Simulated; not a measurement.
**Where Cl_F puts its levels in the gap of YOF (R-3m)**

Aim: at which Fermi levels does Cl_F in YOF (R-3m) change its charge? The model is a cell of 36 host atoms with 1 F taken out and 1 Cl put in.

Program: an electronic-structure code. Level of theory: place-levels on PBEsol runs: charge-transition levels and formation energies with image-charge correction and potential alignment at the atomic sites. Results are calculated unless marked as measured.

## (1) Set-up

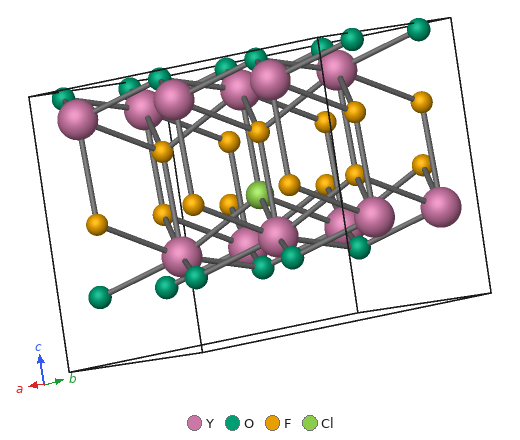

The cell as given, slightly off an axis (yttrium pink, oxygen teal, fluorine orange, chlorine green). Some periodic images of atoms are drawn too.

The cell holds 36 atoms: 12 Y, 12 O, 11 F and 1 Cl. Its edges and angles: a = 7.548 Å, b = 11.323 Å, c = 6.641 Å, α = 73.5°, β = 73.5°, γ = 60.0°. It derives from YOF (space group R-3m). Nearest the centre at fractional (0.435, 0.623, 0.390): Cl11 at 0.00 Å, Y25 at 2.42 Å, Y13 at 2.42 Å, Y31 at 2.42 Å, Y8 at 2.42 Å, F18 at 2.58 Å, F30 at 2.58 Å, F36 at 2.58 Å.

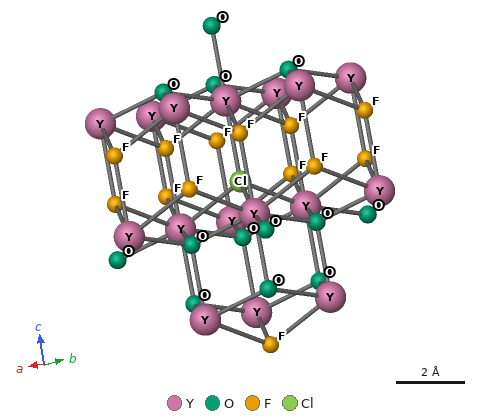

The atoms within 5 Å of the centre.

Structure file:

```xyz
36
Lattice="-3.7742 6.5371 0.0000 -11.3226 0.0000 0.0000 -1.8871 1.0895 6.2730" Properties=species:S:1:pos:R:3 pbc="T T T"
Y    -1.8871    1.0895    1.4039
Y    -5.6613    3.2685    4.8691
O    -3.7742    2.1790    5.4236
O    -3.7742    2.1790    0.8494
F    -5.6613    3.2685    2.4492
F    -1.8871    1.0895    3.8238
Y    -5.6613    1.0895    1.4039
Y    -9.4355    3.2685    4.8691
O    -7.5484    2.1790    5.4236
O    -7.5484    2.1790    0.8494
Cl   -9.4355    3.2685    2.4492
F    -5.6613    1.0895    3.8238
Y    -9.4355    1.0895    1.4039
Y   -13.2096    3.2685    4.8691
O   -11.3226    2.1790    5.4236
O   -11.3226    2.1790    0.8494
F   -13.2096    3.2685    2.4492
F    -9.4355    1.0895    3.8238
Y    -3.7742    4.3581    1.4039
Y    -7.5484    6.5371    4.8691
O    -5.6613    5.4476    5.4236
O    -5.6613    5.4476    0.8494
F    -7.5484    6.5371    2.4492
F    -3.7742    4.3581    3.8238
Y    -7.5484    4.3581    1.4039
Y   -11.3226    6.5371    4.8691
O    -9.4355    5.4476    5.4236
O    -9.4355    5.4476    0.8494
F   -11.3226    6.5371    2.4492
F    -7.5484    4.3581    3.8238
Y   -11.3226    4.3581    1.4039
Y   -15.0967    6.5371    4.8691
O   -13.2096    5.4476    5.4236
O   -13.2096    5.4476    0.8494
F   -15.0967    6.5371    2.4492
F   -11.3226    4.3581    3.8238
```

The host's dielectric constants go in as inputs: (3.57, 3.57, 3.31) for the electrons alone, (13.25, 13.25, 12.58) with the ions, computed on the host (DFPT, PBEsol).

The cell's shortest repeat is 6.6 Å.

## (2) The runs of each charge state

A transition level is the Fermi level at which two charge states cost the same, so each charge needs its own total energy, at its own relaxed structure.

Each atom starts 0.08 Å or so off its site in a random direction. Forces are taken at the zone centre alone. The cell holds 1 electron more than the neutral one, with a uniform background that keeps it neutral on the whole. The electron count is odd, so at least one spin is unpaired; this run locks the moment at 1 μB.

One of the inputs; charge, spin and start change from state to state.

qm1_M1.relax/input.yaml

```yaml
crystal:
  lattice:
    - [-1.8870926, 3.26854026, 0.0]
    - [-3.7741852, 0.0, 0.0]
    - [-1.8870926, 1.08951342, 6.27299346]
  atoms:
    - { symbol: "Y", position: [0.25873487, 0.25873487, 0.22379538] }
    - { symbol: "Y", position: [0.74126513, 0.74126513, 0.77620462] }
    - { symbol: O, position: [0.378469, 0.378469, 0.86459301] }
    - { symbol: O, position: [0.621531, 0.621531, 0.13540699] }
    - { symbol: F, position: [0.86985517, 0.86985517, 0.3904345] }
    - { symbol: F, position: [0.13014483, 0.13014483, 0.6095655] }
  supercell: [2, 3, 1]
  defects: [{ substitution: { at: 10, symbol: Cl } }]
total_charge: -1
basis:
  ecutwfc: 420
  xc_grid: 2
hamiltonian:
  xc: pbesol
kpoints:
  mp_grid: { grid: [1, 1, 1] }
magnetization:
  spin_polarized: true
  initial_magnetization: 1
  spin_locking: { lock_magnetization: hard }
scf:
  occupations: { method: fixed }
  max_iter: 80
output:
  forces: true
  charged_corrections:
    epsilon: [3.57, 3.57, 3.31]
    static_epsilon: [13.25, 13.25, 12.58]
relax:
  f_tol: 0.02
  max_steps: 80
  random_displacement: { amplitude: 0.08, seed: 519 }
checkpoint:
  write: "../qm1_M1.relax.run"
  compress: false
  write_wavefunctions: true
  write_every: 100000
```

Run with:

```
$ dft run input.yaml --threads 2 --pin off --max-ram 3768MiB --backend cpu --events-out ev --progress --plain --runs-dir out
```

The relaxed structure is kept and the sampling changed to a 2×2×2 shifted mesh.

The run of this state that the levels use, under PBEsol:

qm1_M1.point/input.yaml

```yaml
crystal:
  checkpoint: "../qm1_M1.relax.run"
  host: checkpoint
total_charge: -1
basis:
  ecutwfc: 420
  xc_grid: 2
hamiltonian:
  xc: pbesol
kpoints:
  mp_grid: { grid: [2, 2, 2], shift: [0.5, 0.5, 0.5] }
magnetization:
  spin_polarized: true
  initial_magnetization: 1
  spin_locking: { lock_magnetization: hard }
scf:
  occupations: { method: fermi_dirac, width: 0.01 }
  max_iter: 80
output:
  forces: true
  eigenvalues: true
  charged_corrections:
    epsilon: [3.57, 3.57, 3.31]
    static_epsilon: [13.25, 13.25, 12.58]
    defect_position: [0.434739, 0.623159, 0.391566]
  eigenstates: { localisation: true }
  populations: true
  efg: {}
  band_densities: [{ bands: [v1, v1] }, { bands: [c1, c1] }]
  write_density: true
  write_potential: true
  volumetric_format: npy
  elf: true
checkpoint:
  read: "../qm1_M1.relax.run"
  write: "../qm1_M1.point.run"
  compress: false
  write_wavefunctions: false
  write_every: 100000
```

Relaxations under PBEsol at the zone centre alone; times on 2 threads of Arm Neoverse V2, shared host:

| charge | moment (μB) | occupations | outcome | steps | largest displacement against the far atoms (Å) | time |
| --- | --- | --- | --- | --- | --- | --- |
| −1 | 1 | fixed | converged | 10 | 0.26 | 76 s |
| 0 | 0 | fixed | converged | 9 | 0.24 | 32 s |
| +1 | 1 | fixed | converged | 9 | 0.20 | 87 s |

Single points under PBEsol at a 2×2×2 shifted mesh; times on 2 threads of Arm Neoverse V2, shared host:

| charge | moment (μB) | occupations | outcome | time |
| --- | --- | --- | --- | --- |
| −1 | 1 | fermi-dirac | converged | 1.8 min |
| 0 | 0 | fermi-dirac | converged | 49 s |
| +1 | 1 | fermi-dirac | converged | 2.1 min |

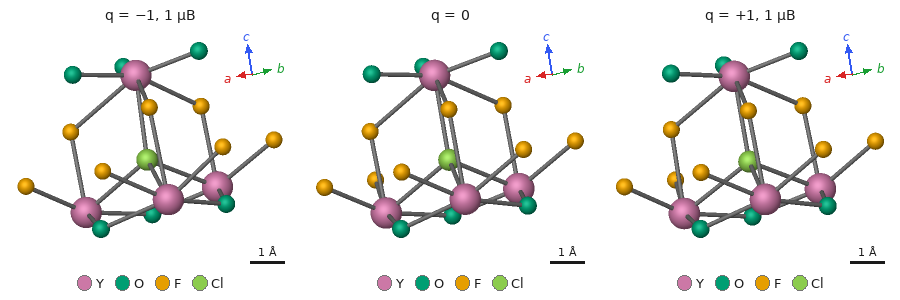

The structures near the centre after relaxation with PBEsol, by charge.

Distances (Å) from Cl11 to the nearest atoms after relaxation with PBEsol:

```
charge  moment (μB)      1.      2.      3.      4.      5.      6.
    −1            1  Y 2.53  Y 2.56  Y 2.61  F 2.63  Y 2.64  F 2.67
     0            0  Y 2.53  Y 2.55  Y 2.60  Y 2.61  F 2.65  F 2.68
    +1            1  Y 2.54  Y 2.57  Y 2.61  Y 2.61  F 2.65  F 2.66
```

## (3) place-levels, PBEsol

A charged cell interacts with its images and the background, and its potential has another zero than the host's. place-levels removes the first by a point-charge model, screened by the static dielectric constant since the ions have relaxed around the charge, and the second by comparing potentials at atoms far from the defect.

The host is a run of the defect-free crystal in the same cutoffs, grids and k-points, so that basis and sampling errors cancel in part in the differences. The host is run in a cell of 18 atoms on a matching mesh. Its band edges are searched through the zone by a band path, so the gap is smaller than, or equal to, that on the mesh. Chemical potentials are energies per atom of F (F2 molecule) and Cl (Cl2 molecule), run with the same functional and cutoff.

levels.point.yaml

```yaml
host:
  run: host.point.run
states: [qm1_M1.point.run, q0.point.run, qp1_M1.point.run]
geometry_from:
  qm1_M1.point.run: qm1_M1.relax.run
  q0.point.run: q0.relax.run
  qp1_M1.point.run: qp1_M1.relax.run
  host.point.run: host.relax.run
chemical_potentials:
  F:
    energy: -797.642924
    dataset: <sha256 of the dataset>
  Cl:
    energy: -1060.711994
    dataset: "<sha256 of the dataset>"
```

Run with:

```
$ dft place-levels levels.point.yaml -- --threads 2 --pin off --max-ram 3768MiB
```

Numbers of over 12 decimals in the logs are rounded to 6 here.

The log of the run:

```text
[... repeated set-up lines and file paths are left out, and long positions are rounded to six places ...]
(+1/0) 0.022 eV beneath the valence edge (-0.091 eV without the band-filling correction), in the valence band
(0/-1) 5.018 eV above the valence edge, in the conduction band
formation energy of charge +1: +4.119 eV with the Fermi level at the valence edge
formation energy of charge 0: +4.096 eV with the Fermi level at the valence edge
formation energy of charge -1: +9.114 eV with the Fermi level at the valence edge
  edges by pbesol, gap 4.945 eV; the host is sampled to repeats of 17.04 Å
  the defect's cells are sampled to repeats of 17.04 Å, like sampling
  charge +1: -62221.1440 eV with its correction of +0.301 eV, at epsilon [13.25, 13.25, 12.58], aligned at sites: +0.1053 eV, mean over 25 atomic sites at or beyond 3.32 Å from the host's site at [0.4354, 0.6237, 0.3904] by the defect at [0.4347, 0.6232, [...]
  states[2] (qp1_M1.point.run): levels filled in part (TS 0.002 eV): its energy is of no whole electron's
  charge 0: +0.000 eV for its dipole among its images, +0.000 omitted
  charge -1: -62199.5936 eV with its correction of -0.110 eV, at epsilon [13.25, 13.25, 12.58], aligned at sites: +0.3055 eV, mean over 25 atomic sites at or beyond 3.32 Å from the host's site at [0.4354, 0.6237, 0.3904] by the defect at [0.4347, 0.6232, [...]
  of states[2] (qp1_M1.point.run): how wide its charge is, is not read beside other atoms or cores, and a band state would take no correction. [...]
  of states[1] (q0.point.run): its displacements don't fall off away from the defect: farther atoms stand 0.031 Å off the host's places. [...]
  of states[0] (qm1_M1.point.run): how wide its charge is, is not read beside other atoms or cores, and a band state would take no correction. [...]
```

It took 0.15 s on 2 threads of Arm Neoverse V2, shared host.

Under PBEsol the gap is 4.95 eV, (+1/0) -0.02 (outside the gap) (with band filling), (0/−1) 5.02 (outside the gap) eV.

Levels between the charges placed, in eV above the valence top:

```
        gap (eV)  (+1/0)  (0/−1)
PBEsol      4.95   -0.02    5.02
```

Corrections by state:

| charge | moment (μB) | image terms and alignment (eV) | band filling (eV) | ε used | over the lowest of its charge, as the program ranks them, band filling apart (eV) |
| --- | --- | --- | --- | --- | --- |
| +1 | 1.0 | 0.301 | -0.069 | principal values (12.58, 13.25, 13.25) | 0.000 |
| 0 | 0.0 | 0.000 | - | - | 0.000 |
| −1 | 1.0 | -0.110 | - | principal values (12.58, 13.25, 13.25) | 0.000 |

From the program's caveats on the states, each cut to its opening words:

- charge +1 (1 μB), −1 (1 μB): how wide its charge is, is not read beside other atoms or cores, and a band state would take no correction
- charge +1 (1 μB): a band-filling correction moves a carrier to the host's band edge, which changes its energy by -0.069 eV
- charge +1 (1 μB): the host's ions (past the first shell or, of a walk that freed a part, those that it held) aren't shown at rest: they stand up to 0.099 Å off their sites, 0.97 [...]
- charge +1 (1 μB): its displacements don't fall off away from the defect: farther atoms stand 0.048 Å off the host's places
- charge 0: its displacements don't fall off away from the defect: farther atoms stand 0.031 Å off the host's places
- charge −1 (1 μB): its alignment with the host at atomic sites is doubtful: the mean over the far sites moves by -0.0542 eV from their farther parts to their nearer, more than [...]
- charge −1 (1 μB): the host's ions (past the first shell or, of a walk that freed a part, those that it held) aren't shown at rest: they stand up to 0.108 Å off their sites, 0.77 [...]
- charge −1 (1 μB): the far atoms show a dipole or second moment of the defect's charge, for which the correction takes or leaves out 0.172 eV: further moments aren't read, and [...]
- charge −1 (1 μB): its sublattices stand up to 0.0336 Å off the host's, which by the two runs' forces adds about -0.01 eV to its energy against the host's, and moves the band [...]
- charge −1 (1 μB): its displacements don't fall off away from the defect: farther atoms stand 0.071 Å off the host's places

Formation energies (eV), elemental references (Δμ(F) = 0.00 eV, Δμ(Cl) = 0.00 eV):

```
charge  Fermi level at the valence top  at the conduction bottom
    +1                            4.12                      9.06
     0                            4.10                      4.10
    −1                            9.11                      4.17
```

## (4) Effect of the sampling

The relaxations' own energies give the levels at their sampling, for comparison.

levels.relax_mesh.yaml

```yaml
host:
  run: host.relax.run
states: [qm1_M1.relax.run, q0.relax.run, qp1_M1.relax.run]
chemical_potentials:
  F:
    energy: -797.642924
    dataset: <sha256 of the dataset>
  Cl:
    energy: -1060.711994
    dataset: "<sha256 of the dataset>"
```

Run with:

```
$ dft place-levels levels.relax_mesh.yaml -- --threads 2 --pin off --max-ram 3768MiB
```

The log of the run:

```text
[...]
(0/-1) 4.985 eV above the valence edge, in the conduction band
formation energy of charge +1: +4.071 eV with the Fermi level at the valence edge
formation energy of charge 0: +4.066 eV with the Fermi level at the valence edge
formation energy of charge -1: +9.052 eV with the Fermi level at the valence edge
  edges by pbesol, gap 4.916 eV; the host is sampled to repeats of 6.64 Å
[... the lines on each state left out ...]
```

It took 0.08 s on 2 threads.

Levels between neighbouring charges, in eV above the valence top:

|  | gap (eV) | (+1/0) | (0/−1) |
| --- | --- | --- | --- |
| the zone centre alone | 4.92 | 0.00 | 4.99 |
| a 2×2×2 shifted mesh | 4.95 | -0.02 | 5.02 |

Going from the zone centre alone to a 2×2×2 shifted mesh moves the levels that carry no band-filling term by up to 0.03 eV and formation energies against the elements by up to 0.06 eV; band-filling terms, which differ between samplings, are in these energies.

## (5) Levels against the band edges, LDA

LDA on the same structure is run to see how far the result rests on the functional, though not on the errors that semilocal functionals share; the sampling changes too, to the zone centre alone, so differences hold both changes.

qm1_M1.lda/input.yaml, as its differences from qm1_M1.point/input.yaml of step 2:

```diff
@@ -8,5 +8,5 @@
 hamiltonian:
-  xc: pbesol
+  xc: lda
 kpoints:
-  mp_grid: { grid: [2, 2, 2], shift: [0.5, 0.5, 0.5] }
+  mp_grid: { grid: [1, 1, 1] }
 magnetization:
@@ -34,4 +34,3 @@
 checkpoint:
-  read: "../qm1_M1.relax.run"
-  write: "../qm1_M1.point.run"
+  write: "../qm1_M1.lda.run"
   compress: false
```

Elapsed: 26 s, on 2 threads; peak memory 0.84 GiB; 50 s of CPU time.

levels.lda.yaml

```yaml
host:
  run: host.lda.run
states: [qm1_M1.lda.run, q0.lda.run, qp1_M1.lda.run]
geometry_from:
  qm1_M1.lda.run: qm1_M1.relax.run
  q0.lda.run: q0.relax.run
  qp1_M1.lda.run: qp1_M1.relax.run
  host.lda.run: host.relax.run
chemical_potentials:
  F:
    energy: -790.693682
    dataset: <sha256 of the dataset>
  Cl:
    energy: -1043.763907
    dataset: "<sha256 of the dataset>"
```

Run with:

```
$ dft place-levels levels.lda.yaml -- --threads 2 --pin off --max-ram 3768MiB
```

The log of the run:

```text
(+1/0) 0.000 eV above the valence edge (-0.101 eV without the band-filling correction), 4.863 eV under the conduction edge
(0/-1) 5.058 eV above the valence edge, in the conduction band
formation energy of charge +1: +3.842 eV with the Fermi level at the valence edge
formation energy of charge 0: +3.842 eV with the Fermi level at the valence edge
formation energy of charge -1: +8.900 eV with the Fermi level at the valence edge
  edges by lda, gap 4.863 eV; the host is sampled to repeats of 6.64 Å
[... the lines on each state left out ...]
```

It took 0.15 s on 2 threads.

Under LDA the gap is 4.86 eV, (+1/0) 0.00 (with band filling), (0/−1) 5.06 (outside the gap) eV.

## (6) Another choice

The levels are placed again with one choice changed, to see how much they rest on it.

levels.try0.yaml is levels.point.yaml with these lines changed:

```diff
+epsilon: 4.63
+static_epsilon: 17.32
```

Run with:

```
$ dft place-levels levels.try0.yaml -- --threads 2 --pin off --max-ram 3768MiB
```

The log of the run:

```text
[...]
(0/-1) 4.984 eV above the valence edge, in the conduction band
formation energy of charge +1: +4.119 eV with the Fermi level at the valence edge
formation energy of charge 0: +4.096 eV with the Fermi level at the valence edge
formation energy of charge -1: +9.081 eV with the Fermi level at the valence edge
  edges by pbesol, gap 4.945 eV; the host is sampled to repeats of 17.04 Å
[... the lines on each state left out ...]
```

Elapsed: 0.15 s, on 2 threads of Arm Neoverse V2, shared host.

The change: single dielectric constants in place of the tensors, a third over their means.

Levels in eV above the valence top; the changed ones are not the defect's:

```csv
,gap (eV),(+1/0),(0/−1)
changed,4.95,-0.02,4.98
as set up,4.95,-0.02,5.02
```

The largest shift is 0.03 eV, band-filling terms included.

## (7) The ladder

Levels between neighbouring charges, in eV above each run's own valence top:

|  | gap (eV) | (+1/0) | (0/−1) | CPU time a state at this stage (restarts are quicker than cold starts) |
| --- | --- | --- | --- | --- |
| PBEsol, 2×2×2 shifted mesh | 4.95 | -0.02 | 5.02 | 3.1 min |
| LDA on PBEsol structures, zone centre alone | 4.86 | 0.00 | 5.06 | 38 s |

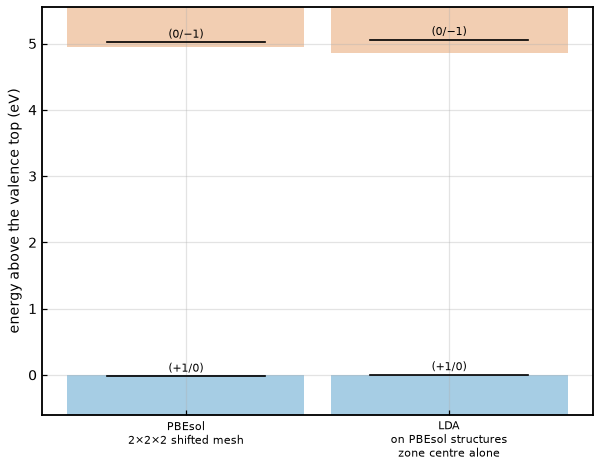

Levels between stable charges at each rung, each against its own band edges (shaded).

## (8) Summary of results

| Property | Result |
| --- | --- |
| gap of the host | 4.95 eV (PBEsol) |
| level (plus 1/0) | 0.02 eV below the valence top (-0.09 eV above the valence top without the band-filling term) |
| level (0/minus 1) | 5.02 eV above the valence top, past the conduction bottom |
| lowest of the charges placed, just above the valence top (0.02 eV) | 0 |
| lowest of the charges placed, just below the conduction bottom (0.02 eV) | 0 |
| lowest formation energy at mid-gap of the charges run, elemental references | 4.10 eV |

What this shows: Of the charges placed (−1, 0 and +1), 0 is the lowest from 0.02 eV above the valence top to 0.02 eV below the conduction bottom, a gap of 4.95 eV. (0/−1) lies 0.07 eV from a band edge, less than the doubt on such levels. States placed: +1 at 1 μB; 0 at 0 μB; −1 at 1 μB. Other spin states or structures, where not listed, weren't placed. The program finds carriers beyond a band edge of the host and adds a band-filling term at charge +1 (-0.07 eV); steps to such a charge show no bound level, and a defect level inside a band would be read the same way. Cl is taken at its element; compounds, which aren't counted here, bound the chemical potentials and would shift these formation energies. Going from the zone centre alone to a 2×2×2 shifted mesh moves the levels that carry no band-filling term by up to 0.03 eV and formation energies against the elements by up to 0.06 eV; band-filling terms, which differ between samplings, are in these energies. The program doubts the alignment of potentials for at least one state, a sign that the cell is small. Limits: the images are only 6.6 Å apart; PBEsol makes the gap too small and tends to spread out bound carriers; where a gas molecule sets a chemical potential or the host's formation energy, its binding is uncorrected; force components of up to 0.32 eV/Å remain in a run at the final settings.

[Logs are printed without paths, hosts, clocks, repeated set-up lines and the standing remarks that a program may print on its own settings, such as how far it seeks lower states.]

[Hosts, paths, dates, database ids (printed as entryN), source tags and the programs' standing remarks are cut or masked in the printed files.]

[Where a table of states has a column of steps, it counts the stored structures, which are thinned; the runs took as many ionic steps or more.]

[A defect's name tells the site on which it was built; relaxed atoms can leave that site.]

[For some hosts the program warned that the k-mesh of the response run may be too coarse for force constants and the static dielectric constant; such warnings are not shown here.]
